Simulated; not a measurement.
Run report: SiH$_{3}$Cl, geometry relaxation

System: SiH$_{3}$Cl.
Method: RKS PBE0-D4/def2-TZVP.

Figures and captions count atoms from 1; the log counts them from 0 in places.

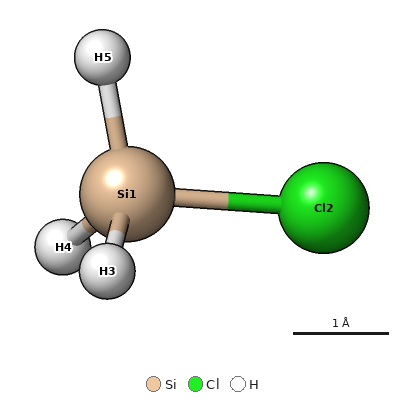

*The input geometry (ball-and-stick view, seen at a tilt; atoms are numbered from 1 in the order of the input).*

Bond lengths as drawn: Cl–Si 2.11 Å and H–Si 1.47 to 1.48 Å.

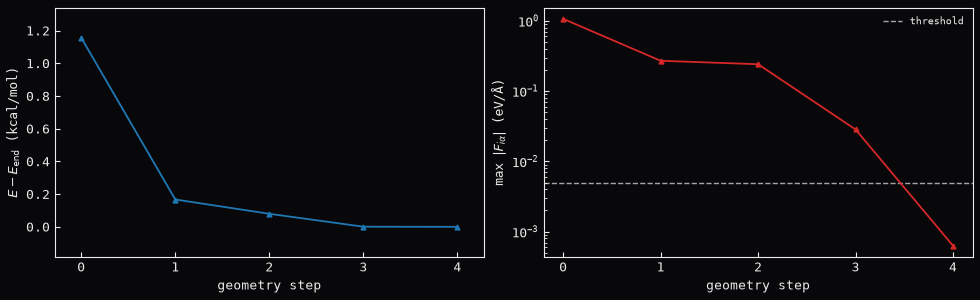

*Progress of the relaxation, step by step (the first geometry is step 0 here and step 1 in the log).*

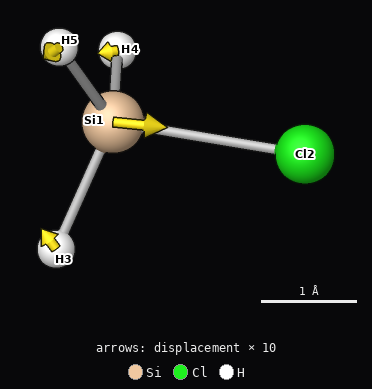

*The starting structure with the displacements as yellow arrows, magnified 10 times (ball-and-stick view, seen at a tilt). The two geometries are laid on each other by the best rigid fit.*

Si1 moves most after the best rigid fit: 0.059 Å. Largest moves by element: Si 0.059 Å, H 0.029 Å, Cl 0.002 Å. Distances before and after: Si1–Cl2 2.114 → 2.054 Å, Si1–H3 1.474 → 1.481 Å. Among the angles that change: H3–Si1–H5 114.2° → 110.4°, Cl2–Si1–H4 105.2° → 108.5°, Cl2–Si1–H3 105.6° → 108.5°. After 4 geometry steps the energy has fallen by 1.16 kcal/mol. The largest force component goes from 1.1 to 0.00063 eV/Å. (Atoms are counted from 1 in the order of the input.)

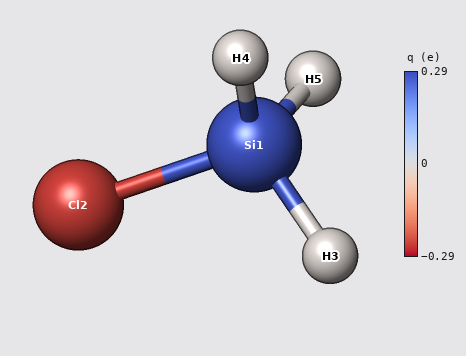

*Mulliken charges, as the colour of each atom (ball-and-stick view, seen at a tilt; atoms are numbered from 1 in the order of the input; Mulliken charges depend strongly on the basis).*

By element: Si +0.28, Cl −0.25 and H −0.01 e.

The input that produced these results follows, with the program's output.

### Input file
```yaml
crystal:
  periodic: [false, false, false]
  atoms:
    - {symbol: Si, position_ang: [-0.408541, -0.209385, 2.281950]}
    - {symbol: Cl, position_ang: [0.826122, 0.755381, 0.862332]}
    - {symbol: H, position_ang: [0.495895, -1.049160, 3.087013]}
    - {symbol: H, position_ang: [-1.366463, -1.004959, 1.484404]}
    - {symbol: H, position_ang: [-1.059367, 0.873977, 3.039397]}
basis:
  gaussian: {orbitals: def2-TZVP}
hamiltonian: {xc: pbe0, dispersion: d4}
relax: {f_tol: 0.005, max_steps: 200}
```

Launched with:
```bash
dft run in.yaml --threads 4 --pin off --events-out ev --progress --plain --max-ram 9574MiB
```

### Output
```
Functional definition: PBE0
  name "PBE0"
  cite "Adamo & Barone, J. Chem. Phys. 110, 6158 (1999) doi:10.1063/1.478522"
  cite "Perdew, Burke & Ernzerhof, Phys. Rev. Lett. 77, 3865 (1996) doi:10.1103/PhysRevLett.77.3865"
  parent pbe
  parameter a = 0.25
  parameter kappa = 0.804
  parameter beta = 0.06672455060314922
  exchange = (1 - a)*pbe_x(kappa = kappa, mu = beta*pi^2/3) + a*exact_x
  correlation = pbe_c(beta = beta)
668 factors; their error is unknown
mean field evaluation 1: about -20442.9257 eV, gradient 1.1e1 eV
mean field evaluation 2: about -20443.1156 eV, gradient 7.3e0 eV
mean field evaluation 4: about -20443.2126 eV, gradient 3.1e-1 eV
mean field evaluation 8: about -20443.2842 eV, gradient 5.4e-3 eV
mean field -20443.28419311 eV, -751.2768371411 hartree, gradient 7.2e-5 eV, S^2 0.000000; 0 other end points of the search recorded, 0 dependent functions left out
the calculation of the forces begins
reference -20443.28421981 eV, -751.2768381224 hartree; 17, 17 occupied and 75, 75 virtual orbitals, 668 factors
relax step   1: F+E_penalty+E_count = -20443.34635425 eV  Δ(F+E_penalty+E_count) = +0.000e0 eV  max|allowed force component| = 1.068e0 eV/Å  Δτ_max = 0.0000 Å  (20 SCF iters, accepted)
these checks for a lower state are left out or cut short: starts, cluster_reference, orbital_swaps, neighbouring_geometries, increment
668 factors; their error is unknown
mean field evaluation 16: about -20443.3271 eV, gradient 1.4e-5 eV
mean field -20443.32711581 eV, -751.2784145211 hartree, gradient 6.3e-5 eV, S^2 0.000000; 0 other end points of the search recorded, 0 dependent functions left out
the calculation of the forces begins
reference -20443.32714223 eV, -751.2784154922 hartree; 17, 17 occupied and 75, 75 virtual orbitals, 668 factors
relax step   2: F+E_penalty+E_count = -20443.38926353 eV  Δ(F+E_penalty+E_count) = -4.291e-2 eV  max|allowed force component| = 2.704e-1 eV/Å  Δτ_max = 0.0685 Å  (23 SCF iters, accepted)
these checks for a lower state are left out or cut short: starts, cluster_reference, orbital_swaps, neighbouring_geometries, increment
668 factors; their error is unknown
mean field -20443.33062876 eV, -751.2785436196 hartree, gradient 4.4e-5 eV, S^2 0.000000; 0 other end points of the search recorded, 0 dependent functions left out
the calculation of the forces begins
reference -20443.33065513 eV, -751.2785445887 hartree; 17, 17 occupied and 75, 75 virtual orbitals, 668 factors
relax step   3: F+E_penalty+E_count = -20443.39305899 eV  Δ(F+E_penalty+E_count) = -3.795e-3 eV  max|allowed force component| = 2.414e-1 eV/Å  Δτ_max = 0.0466 Å  (23 SCF iters, accepted)
these checks for a lower state are left out or cut short: starts, cluster_reference, orbital_swaps, neighbouring_geometries, increment
668 factors; their error is unknown
mean field -20443.33417078 eV, -751.2786737865 hartree, gradient 4.6e-5 eV, S^2 0.000000; 0 other end points of the search recorded, 0 dependent functions left out
the calculation of the forces begins
reference -20443.33419719 eV, -751.2786747572 hartree; 17, 17 occupied and 75, 75 virtual orbitals, 668 factors
relax step   4: F+E_penalty+E_count = -20443.39647899 eV  Δ(F+E_penalty+E_count) = -3.420e-3 eV  max|allowed force component| = 2.847e-2 eV/Å  Δτ_max = 0.0184 Å  (23 SCF iters, accepted)
these checks for a lower state are left out or cut short: starts, cluster_reference, orbital_swaps, neighbouring_geometries, increment
668 factors; their error is unknown
mean field -20443.33419728 eV, -751.2786747605 hartree, gradient 4.6e-5 eV, S^2 0.000000; 0 other end points of the search recorded, 0 dependent functions left out
the calculation of the forces begins
reference -20443.33422369 eV, -751.2786757310 hartree; 17, 17 occupied and 75, 75 virtual orbitals, 668 factors
relax step   5: F+E_penalty+E_count = -20443.39651449 eV  Δ(F+E_penalty+E_count) = -3.550e-5 eV  max|allowed force component| = 6.300e-4 eV/Å  Δτ_max = 0.0011 Å  (17 SCF iters, accepted)
668 factors; their error is unknown
mean field evaluation 32: about -20443.2638 eV, gradient 9.9e-2 eV
mean field -20443.33419728 eV, -751.2786747605 hartree, gradient 4.6e-5 eV, S^2 0.000000; 1 other end points of the search recorded, 0 dependent functions left out
the calculation of the forces begins
reference -20443.33422369 eV, -751.2786757310 hartree; 17, 17 occupied and 75, 75 virtual orbitals, 668 factors
Total energy: -20443.39654090 eV, -751.2809658462 hartree
Atom 0 at    -0.377775    -0.185662     2.236899 Å, force     0.000280     0.000221    -0.000497 eV/Å
Atom 1 at     0.825869     0.754705     0.864298 Å, force    -0.000362    -0.000286     0.000397 eV/Å
Atom 2 at     0.469891    -1.043031     3.096583 Å, force    -0.000561     0.000337    -0.000234 eV/Å
Atom 3 at    -1.370529    -1.007142     1.507307 Å, force     0.000425     0.000358     0.000545 eV/Å
Atom 4 at    -1.059810     0.846984     3.050009 Å, force     0.000218    -0.000630    -0.000210 eV/Å
Dipole moment:    -0.153735    -0.120110     0.175322 e Å
```

### Trajectory as extended XYZ (Å, eV, eV/Å), 5 frames, from step=1 to step=5
```
5
Properties=species:S:1:pos:R:3:forces:R:3 step=1 energy=-20443.34635
Si   -0.4085   -0.2094    2.2820    0.7336   0.5642  -1.0685
Cl    0.8261    0.7554    0.8623   -0.4560  -0.3570   0.5477
H     0.4959   -1.0492    3.0870   -0.0850  -0.0814   0.1805
H    -1.3665   -1.0050    1.4844   -0.0876  -0.0650   0.1588
H    -1.0594    0.8740    3.0394   -0.1050  -0.0609   0.1814
5
Properties=species:S:1:pos:R:3:forces:R:3 step=2 energy=-20443.38926
Si   -0.3729   -0.1819    2.2302    0.0832   0.0642  -0.1188
Cl    0.8443    0.7690    0.8466   -0.2473  -0.1929   0.2704
H     0.4573   -1.0446    3.1014    0.0673   0.0209  -0.0435
H    -1.3768   -1.0118    1.5216    0.0607   0.0475  -0.0631
H    -1.0642    0.8351    3.0552    0.0360   0.0604  -0.0450
5
Properties=species:S:1:pos:R:3:forces:R:3 step=3 energy=-20443.39306
Si   -0.3774   -0.1854    2.2365   -0.1627  -0.1269   0.1790
Cl    0.8157    0.7468    0.8759    0.2116   0.1653  -0.2414
H     0.4748   -1.0413    3.0937   -0.0269  -0.0086   0.0154
H    -1.3684   -1.0056    1.5019   -0.0078  -0.0056   0.0314
H    -1.0570    0.8514    3.0470   -0.0142  -0.0242   0.0157
5
Properties=species:S:1:pos:R:3:forces:R:3 step=4 energy=-20443.39648
Si   -0.3782   -0.1860    2.2376    0.0186   0.0144  -0.0285
Cl    0.8265    0.7552    0.8636   -0.0199  -0.0155   0.0228
H     0.4701   -1.0433    3.0966   -0.0009   0.0002   0.0014
H    -1.3707   -1.0073    1.5073    0.0021   0.0018   0.0028
H    -1.0600    0.8472    3.0500    0.0000  -0.0009   0.0014
5
Properties=species:S:1:pos:R:3:forces:R:3 step=5 energy=-20443.39651
Si   -0.3778   -0.1857    2.2369    0.0003   0.0002  -0.0005
Cl    0.8259    0.7547    0.8643   -0.0004  -0.0003   0.0004
H     0.4699   -1.0430    3.0966   -0.0006   0.0003  -0.0002
H    -1.3705   -1.0071    1.5073    0.0004   0.0004   0.0005
H    -1.0598    0.8470    3.0500    0.0002  -0.0006  -0.0002
```

### Results in brief

```tsv
quantity	value
outcome	converged
total energy	−20443.3965 eV
mean-field energy	−20443.3342 eV
dispersion energy	−0.0623 eV
SCF solution under orbital rotations	stable
largest force (length of the vector) at the end	0.001 eV/Å
dipole moment	1.26 D
hardware	4 threads of Arm Neoverse V1, 23 GiB of memory available, shared host
wall time	3 s (CPU time 10 s)
peak memory	0.56 GiB
```
